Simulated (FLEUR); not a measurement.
# Mn3ZnC: parallel and opposed starts, part 2 of 2

Aim: find out whether Mn3ZnC carries moments, and which collinear order costs least.

FLEUR MaX-R8.1; PBE; all-electron FLAPW, Dirac cores, scalar-relativistic bands.

So far. Step 2 (Order 1, typed as ferro +++): After 28 cycles the largest moment stands at 2.39 μB.

### 3. Order 2, typed as ferri ++-

Another pattern of signs weighs the neighbour shells otherwise.

The input, inp.xml:

```
<?xml version="1.0" encoding="UTF-8" standalone="no"?>
<fleurInput fleurInputVersion="0.39">
   <comment>
      Mn3ZnC
   </comment>
   <calculationSetup>
      <cutoffs Kmax="4.4" Gmax="13.2" GmaxXC="13.2" numbands="0"/>
      <scfLoop itmax="90" minDistance="0.00002" maxIterBroyd="15" imix="Anderson" alpha="0.05" precondParam="0.0" spinf="2.0" sdNocoIR="T"/>
      <coreElectrons ctail="T" frcor="F" kcrel="0" coretail_lmax="0"/>
      <xcFunctional name="pbe" relativisticCorrections="F"/>
      <magnetism jspins="2"/>
      <soc l_soc="F" theta="0.0" phi="0.0" spav="F"/>
      <expertModes spex="0" secvar="F"/>
      <geometryOptimization l_f="F" forcealpha="1.0" forcemix="BFGS" epsdisp="0.00001" epsforce="0.00001"/>
      <ldaU l_linMix="F" mixParam="0.05" spinf="1.0"/>
   </calculationSetup>
   <cell>
      <bzIntegration valenceElectrons="61.0" mode="hist" fermiSmearingEnergy="0.00183747">
         <kPointListSelection listName="default-1"/>
         <xi:include xmlns:xi="http://www.w3.org/2001/XInclude" href="kpts.xml"> </xi:include>
      </bzIntegration>
      <xi:include xmlns:xi="http://www.w3.org/2001/XInclude" href="sym.xml"> </xi:include>
      <bulkLattice scale="1.0">
         <bravaisMatrix>
            <row-1>    7.3237035157539099     0.0000000000000000     0.0000000000000000</row-1>
            <row-2>    0.0000000000000000     7.3237035157539099     0.0000000000000000</row-2>
            <row-3>    0.0000000000000000     0.0000000000000000     7.3237035157539099</row-3>
         </bravaisMatrix>
      </bulkLattice>
   </cell>
   <atomSpecies>
      <species name="Manganese 3.501" element="Mn" atomicNumber="25">
         <mtSphere radius="2.28" gridPoints="753" logIncrement="0.016"/>
         <atomicCutoffs lmax="8" lnonsphr="6"/>
         <electronConfig flipSpins="F">
            <coreConfig>(1s1/2) (2s1/2) (2p1/2) (2p3/2)</coreConfig>
            <valenceConfig>(3s1/2) (3p1/2) (3p3/2) (4s1/2) (3d3/2) (3d5/2)</valenceConfig>
            <stateOccupation state="(3d3/2)" spinUp="1.2505" spinDown="0.7495"/>
            <stateOccupation state="(3d5/2)" spinUp="3.0" spinDown="0.0"/>
         </electronConfig>
         <energyParameters s="4" p="4" d="3" f="4"/>
         <lo type="SCLO" l="0" n="3" eDeriv="0"/>
         <lo type="SCLO" l="1" n="3" eDeriv="0"/>
      </species>
      <species name="Manganese -3.501" element="Mn" atomicNumber="25">
         <mtSphere radius="2.28" gridPoints="753" logIncrement="0.016"/>
         <atomicCutoffs lmax="8" lnonsphr="6"/>
         <electronConfig flipSpins="F">
            <coreConfig>(1s1/2) (2s1/2) (2p1/2) (2p3/2)</coreConfig>
            <valenceConfig>(3s1/2) (3p1/2) (3p3/2) (4s1/2) (3d3/2) (3d5/2)</valenceConfig>
            <stateOccupation state="(3d3/2)" spinUp="0.7495" spinDown="1.2505"/>
            <stateOccupation state="(3d5/2)" spinUp="0.0" spinDown="3.0"/>
         </electronConfig>
         <energyParameters s="4" p="4" d="3" f="4"/>
         <lo type="SCLO" l="0" n="3" eDeriv="0"/>
         <lo type="SCLO" l="1" n="3" eDeriv="0"/>
      </species>
      <species name="Zinc (Zn)" element="Zn" atomicNumber="30">
         <mtSphere radius="2.77" gridPoints="915" logIncrement="0.014"/>
         <atomicCutoffs lmax="10" lnonsphr="8"/>
         <electronConfig flipSpins="F">
            <coreConfig>(1s1/2) (2s1/2) (2p1/2) (2p3/2) (3s1/2) (3p1/2) (3p3/2)</coreConfig>
            <valenceConfig>(4s1/2) (3d3/2) (3d5/2)</valenceConfig>
         </electronConfig>
         <energyParameters s="4" p="4" d="3" f="4"/>
      </species>
      <species name="Carbon (C)" element="C" atomicNumber="6">
         <mtSphere radius="1.29" gridPoints="427" logIncrement="0.024"/>
         <atomicCutoffs lmax="6" lnonsphr="4"/>
         <electronConfig flipSpins="F">
            <coreConfig>(1s1/2)</coreConfig>
            <valenceConfig>(2s1/2) (2p1/2) (2p3/2)</valenceConfig>
            <stateOccupation state="(2p1/2)" spinUp="0.333333" spinDown="0.333333"/>
            <stateOccupation state="(2p3/2)" spinUp="0.666667" spinDown="0.666667"/>
         </electronConfig>
         <energyParameters s="2" p="2" d="3" f="4"/>
      </species>
   </atomSpecies>
   <atomGroups>
      <atomGroup species="Manganese 3.501">
         <relPos label="                   1">.0000000000 1.000/2.000 1.000/2.000</relPos>
         <relPos label="                   2">1.000/2.000 1.000/2.000 .0000000000</relPos>
         <force calculate="T" relaxXYZ="TTT"/>
      </atomGroup>
      <atomGroup species="Manganese -3.501">
         <relPos label="                   3">1.000/2.000 .0000000000 1.000/2.000</relPos>
         <force calculate="T" relaxXYZ="TTT"/>
      </atomGroup>
      <atomGroup species="Zinc (Zn)">
         <relPos label="                   4">.0000000000 .0000000000 .0000000000</relPos>
         <force calculate="T" relaxXYZ="TTT"/>
      </atomGroup>
      <atomGroup species="Carbon (C)">
         <relPos label="                   5">1.000/2.000 1.000/2.000 1.000/2.000</relPos>
         <force calculate="T" relaxXYZ="TTT"/>
      </atomGroup>
   </atomGroups>
   <output dos="F" band="F" slice="F">
      <bandDOS minEnergy="-.5*Htr" maxEnergy="0.5*Htr" sigma="0.015" storeEVData="T"/>
      <plotting iplot="0" polar="F">
         <plot TwoD="T" vec1="  1.0  0.0  0.0" vec2="  0.0  1.0  0.0" vec3="  0.0  0.0  1.0" zero="  0.0  0.0  0.0" file="plot"/>
      </plotting>
      <moessbauerParams electricFieldGradient="F" isomerShift="F" coreHyperfine="F" valenceHyperfine="F"/>
   </output>
</fleurInput>
```

The input, crystal.txt:

```
Mn3ZnC
&input film=F cartesian=F /
3.87553700000  0.00000000000  0.00000000000
0.00000000000  3.87553700000  0.00000000000
0.00000000000  0.00000000000  3.87553700000
1.8897261246
1.0 1.0 1.0

5
25 0.00000000000  0.50000000000  0.50000000000 : 3.501
25 0.50000000000  0.50000000000  0.00000000000 : 3.501
25 0.50000000000  0.00000000000  0.50000000000 : -3.501
30 0.00000000000  0.00000000000  0.00000000000
6 0.50000000000  0.50000000000  0.50000000000

&kpt div1=8 div2=8 div3=8 gamma=T /
```

Command:

```
$ OMP_NUM_THREADS=1 inpgen -f crystal.txt > inpgen.log  # inp.xml is then edited as shown
$ OMP_NUM_THREADS=1 mpirun -n 4 fleur_MPI > fleur.log
```

The log of the run:

```text
[banner, memory and clock lines left out]
Welcome to FLEUR        (www.flapw.de)
      MaX-Release 8.1          (www.max-centre.eu)

 ========== k-point set info ==========
 Selected k-point list: default-1
 k-point list type: mesh
 0 x 0 x 0
 Number of k points: 76

 ------------Calculation Setup---------------------------
 Number of PE/node        :            4
 Number of OMP-threads    :            1
 k-points in parallel     :            4
 pe's per k-point         :            1
 No of k-point loops      :           19
 Eigenvalue solver        :       lapack
 Number of basis functions:          617
 Approximate size of matrices (H+S) per k-point:         0.006 GB
 Iteration:     1   Distance:      27.16192832 me/bohr^3
 Iteration:     2   Distance:      21.61881577 me/bohr^3
 Iteration:     3   Distance:      10.87757790 me/bohr^3
 Iteration:     4   Distance:      10.32169905 me/bohr^3
 Iteration:     5   Distance:      10.00647644 me/bohr^3
 Iteration:     6   Distance:       7.67995782 me/bohr^3
 Iteration:     7   Distance:       6.52993198 me/bohr^3
 Iteration:     8   Distance:       5.77406810 me/bohr^3
 Iteration:     9   Distance:       4.94179423 me/bohr^3
 Iteration:    10   Distance:       4.01043262 me/bohr^3
[... 36 iterations left out ...]
 Iteration:    47   Distance:       0.00064637 me/bohr^3
 Iteration:    48   Distance:       0.00050484 me/bohr^3
 Iteration:    49   Distance:       0.00037152 me/bohr^3
 Iteration:    50   Distance:       0.00014630 me/bohr^3
 Iteration:    51   Distance:       0.00021434 me/bohr^3
 Iteration:    52   Distance:       0.00009882 me/bohr^3
 Iteration:    53   Distance:       0.00007190 me/bohr^3
 Iteration:    54   Distance:       0.00003307 me/bohr^3
 Iteration:    55   Distance:       0.00007091 me/bohr^3
 Iteration:    56   Distance:       0.00001615 me/bohr^3

 ********************************************************************
 Run finished successfully
 Stop message:
   all done
 ********************************************************************

--- out.xml (last complete iteration) ---
<iteration numberForCurrentRun="   56" overallNumber="   56">
         [... left out ...]
         <bandgap value="0.0051811021" units="eV"/>
         <sumValenceSingleParticleEnergies value="-30.8164245263" units="Htr"/>
         <FermiEnergy value="0.3978375622" units="Htr"/>
         <valenceDensity>
            <mtCharges spin="1">
               <mtCharge atomType="1" total="7.7597476" s="1.1573330" p="3.1896852" d="3.3887373" f="0.0183339"/>
               <mtCharge atomType="2" total="5.5967659" s="1.1347769" p="3.1744677" d="1.2617396" f="0.0192891"/>
               <mtCharge atomType="3" total="5.9460437" s="0.4460569" p="0.4636308" d="4.9971426" f="0.0275794"/>
               <mtCharge atomType="4" total="0.9053587" s="0.3195205" p="0.5770433" d="0.0079972" f="0.0007133"/>
            </mtCharges>
            <mtCharges spin="2">
               <mtCharge atomType="1" total="6.0332712" s="1.1392459" p="3.1791285" d="1.6894897" f="0.0191129"/>
               <mtCharge atomType="2" total="8.1717679" s="1.1689111" p="3.2004052" d="3.7783318" f="0.0185523"/>
               <mtCharge atomType="3" total="5.9793383" s="0.4630414" p="0.4949703" d="4.9857548" f="0.0253307"/>
               <mtCharge atomType="4" total="0.9233012" s="0.3217670" p="0.5927830" d="0.0079722" f="0.0007008"/>
            </mtCharges>
            <spinDependentCharge spin="1" total="30.9073955" interstitial="2.9397321" mtSpheres="27.9676634"/>
            <spinDependentCharge spin="2" total="30.0926045" interstitial="2.9516548" mtSpheres="27.1409497"/>
            <totalCharge value="61.0000000000"/>
         </valenceDensity>
         [... left out ...]
         <magneticMomentsInMTSpheres units="muBohr">
            <globalMagMoment atomType="1" vec="0.00000   0.00000   1.72648"/>
            <localMagMoment atomType="1" vec="0.00000   0.00000   1.72648"/>
            <globalMagMoment atomType="2" vec="0.00000   0.00000  -2.57500"/>
            <localMagMoment atomType="2" vec="0.00000   0.00000  -2.57500"/>
            <globalMagMoment atomType="3" vec="0.00000   0.00000  -0.03329"/>
            <localMagMoment atomType="3" vec="0.00000   0.00000  -0.03329"/>
            <globalMagMoment atomType="4" vec="0.00000   0.00000  -0.01794"/>
            <localMagMoment atomType="4" vec="0.00000   0.00000  -0.01794"/>
         </magneticMomentsInMTSpheres>
         [... left out ...]
         <totalEnergy value="    -5310.1912690212" units="Htr">
            <sumOfEigenvalues value="    -3053.4179727650">
               <coreElectrons value="-3022.6015482387"/>
               <valenceElectrons value="-30.8164245263"/>
            </sumOfEigenvalues>
            <densityCoulombPotentialIntegral value="-8136.7533192893"/>
            <densityEffectivePotentialIntegral value="-8440.4977175766"/>
            <chargeDenXCDenIntegral value="-234.0153199492"/>
            <FockExchangeEnergyValence value="0.0000000000"/>
            <FockExchangeEnergyCore value="0.0000000000"/>
         [... left out ...]
            <tkbTimesEntropy value="0.0014987089"/>
            <freeEnergy value="-5310.1927677301"/>
            <extrapolationTo0K value="-5310.1920183756"/>
         </totalEnergy>
         <densityConvergence units="me/bohr^3">
            <chargeDensity spin="1" distance="0.0000076170"/>
            <chargeDensity spin="2" distance="0.0000090975"/>
            <overallChargeDensity distance="0.0000045720"/>
            <spinDensity distance="0.0000161451"/>
         </densityConvergence>
      </iteration>
```

It took 5.2 min on 4 MPI ranks of Arm Neoverse V2, shared host; peak memory 0.38 GiB; 21 min of CPU time.

Spin moment in the muffin-tin sphere by atom:

```csv
atom,spin moment in the muffin-tin sphere (μB)
Mn1,1.73
Mn2,1.73
Mn3,-2.58
Zn4,-0.03
C5,-0.02
```

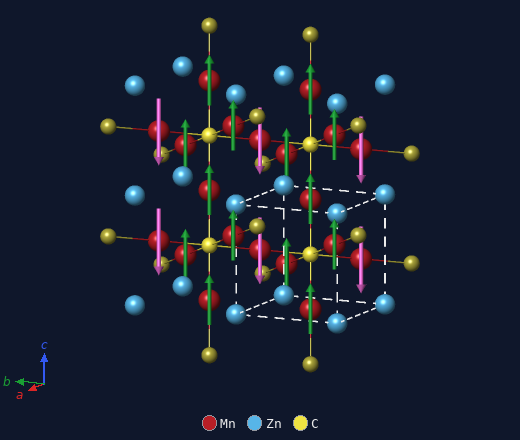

Spin moment in the muffin-tin sphere as arrows, the longest 2.58 μB. Up and down stand for the sign. Arrows give size and sign along the axis of quantisation, drawn up and down the page. The two directions have two colours. 1×2×2 cells are drawn. Some periodic images of atoms are drawn too.

This step gave:

```
free energy                                                       : -144497.7064 eV
program's band gap on this mesh (in a metal only a level spacing) : 0.005181 eV
magnetization                                                     : 0.8148 μB
final state                                                       : ferrimagnetic
```

It lies 70.8 meV a seeded atom over the first start, and its largest moment is 2.58 μB against 2.39 μB.

### 4. Run 3 (no spin polarisation)

Without spin polarisation no moment can form, so the difference from the other runs is what forming moments gains.

Changes to inp.xml since step 3:

```diff
@@ -10,3 +10,3 @@
       <xcFunctional name="pbe" relativisticCorrections="F"/>
-      <magnetism jspins="2"/>
+      <magnetism jspins="1"/>
       <soc l_soc="F" theta="0.0" phi="0.0" spav="F"/>
@@ -31,3 +31,3 @@
    <atomSpecies>
-      <species name="Manganese 3.501" element="Mn" atomicNumber="25">
+      <species name="Manganese (Mn)" element="Mn" atomicNumber="25">
          <mtSphere radius="2.28" gridPoints="753" logIncrement="0.016"/>
@@ -37,17 +37,4 @@
             <valenceConfig>(3s1/2) (3p1/2) (3p3/2) (4s1/2) (3d3/2) (3d5/2)</valenceConfig>
-            <stateOccupation state="(3d3/2)" spinUp="1.2505" spinDown="0.7495"/>
-            <stateOccupation state="(3d5/2)" spinUp="3.0" spinDown="0.0"/>
-         </electronConfig>
-         <energyParameters s="4" p="4" d="3" f="4"/>
-         <lo type="SCLO" l="0" n="3" eDeriv="0"/>
-         <lo type="SCLO" l="1" n="3" eDeriv="0"/>
-      </species>
-      <species name="Manganese -3.501" element="Mn" atomicNumber="25">
-         <mtSphere radius="2.28" gridPoints="753" logIncrement="0.016"/>
-         <atomicCutoffs lmax="8" lnonsphr="6"/>
-         <electronConfig flipSpins="F">
-            <coreConfig>(1s1/2) (2s1/2) (2p1/2) (2p3/2)</coreConfig>
-            <valenceConfig>(3s1/2) (3p1/2) (3p3/2) (4s1/2) (3d3/2) (3d5/2)</valenceConfig>
-            <stateOccupation state="(3d3/2)" spinUp="0.7495" spinDown="1.2505"/>
-            <stateOccupation state="(3d5/2)" spinUp="0.0" spinDown="3.0"/>
+            <stateOccupation state="(3d3/2)" spinUp="1.000000" spinDown="1.000000"/>
+            <stateOccupation state="(3d5/2)" spinUp="1.500000" spinDown="1.500000"/>
          </electronConfig>
@@ -79,8 +66,5 @@
    <atomGroups>
-      <atomGroup species="Manganese 3.501">
+      <atomGroup species="Manganese (Mn)">
          <relPos label="                   1">.0000000000 1.000/2.000 1.000/2.000</relPos>
          <relPos label="                   2">1.000/2.000 1.000/2.000 .0000000000</relPos>
-         <force calculate="T" relaxXYZ="TTT"/>
-      </atomGroup>
-      <atomGroup species="Manganese -3.501">
          <relPos label="                   3">1.000/2.000 .0000000000 1.000/2.000</relPos>
```

The input, crystal.txt:

```
Mn3ZnC
&input film=F cartesian=F /
3.87553700000  0.00000000000  0.00000000000
0.00000000000  3.87553700000  0.00000000000
0.00000000000  0.00000000000  3.87553700000
1.8897261246
1.0 1.0 1.0

5
25 0.00000000000  0.50000000000  0.50000000000
25 0.50000000000  0.50000000000  0.00000000000
25 0.50000000000  0.00000000000  0.50000000000
30 0.00000000000  0.00000000000  0.00000000000
6 0.50000000000  0.50000000000  0.50000000000

&kpt div1=8 div2=8 div3=8 gamma=T /
```

The log of the run:

```text
[banner, memory and clock lines left out]
Welcome to FLEUR        (www.flapw.de)
      MaX-Release 8.1          (www.max-centre.eu)

 ========== k-point set info ==========
 Selected k-point list: default-1
 k-point list type: mesh
 0 x 0 x 0
 Number of k points: 36

 [... set-up left out ...]
 Iteration:     1   Distance:      27.92617019 me/bohr^3
 Iteration:     2   Distance:      22.54426634 me/bohr^3
 Iteration:     3   Distance:      11.98623962 me/bohr^3
 Iteration:     4   Distance:       8.71627384 me/bohr^3
 Iteration:     5   Distance:       6.00924669 me/bohr^3
[...]
<FermiEnergy value="0.3882802558" units="Htr"/>
         [... left out ...]
         <totalEnergy value="    -5310.1650602167" units="Htr">
            <sumOfEigenvalues value="    -3054.0985317485">
               <coreElectrons value="-3023.0678416268"/>
               <valenceElectrons value="-31.0306901218"/>
            </sumOfEigenvalues>
         [... left out ...]
            <freeEnergy value="-5310.1678995163"/>
            <extrapolationTo0K value="-5310.1664798665"/>
         </totalEnergy>
         <densityConvergence units="me/bohr^3">
            <chargeDensity spin="1" distance="0.0000189938"/>
         </densityConvergence>
      </iteration>
```

Elapsed: 33 s, on 4 MPI ranks; peak memory 0.25 GiB.

This step gave:

```
free energy                                                       : -144497.0297 eV
program's band gap on this mesh (in a metal only a level spacing) : 0.001740 eV
final state                                                       : non-magnetic (no spin polarisation)
```

It lies 296 meV a seeded atom over the first start.

### 5. The states side by side

Free energies are divided by the number of seeded atoms.

Orders:

```csv
start,final state,typed order kept,energy over the lowest (meV a seeded atom),largest sphere moment (μB),net moment (μB a primitive cell),mesh matched,CPU time (s)
ferro +++,"ferromagnetic, with opposed induced moments",yes,0,2.391,6.97,yes,305.7
ferri ++-,ferrimagnetic,yes,70.77,2.575,0.8148,yes,1253
no spin polarisation,non-magnetic,-,296.3,0,0,yes,130.2
```

### 6. Outcome

| Quantity | Value |
| --- | --- |
| lowest state found | ferromagnetic (typed ferro +++) |
| largest site spin moment | 2.39 μB |
| next finished state | ferrimagnetic, 70.8 meV a seeded atom higher |
| energy gained by spin polarisation | 296 meV a seeded atom |

What this shows: The lowest state found is ferromagnetic, reached from the start ferro +++, with moments up to 2.39 μB. The next finished state costs 71 meV a seeded atom. Forming the largest moments gains far more than ordering them, so they should outlast the ordering temperature. Only 3 starts were tried; other patterns of signs, canted and longer-period orders were not.

[Logs and program files are shortened in this print: banners, set-up blocks, solver, clock and traceback lines can be left out without a mark of their own.]

[Logs are printed without paths, hosts, clocks, repeated set-up lines and the standing remarks that a program may print on its own settings, such as how far it seeks lower states.]

[Hosts, paths, dates, database ids (printed as entryN), source tags and the programs' standing remarks are cut or masked in the printed files.]

[Where a cell is said to come from a database of computed structures, the database is the Materials Project.]
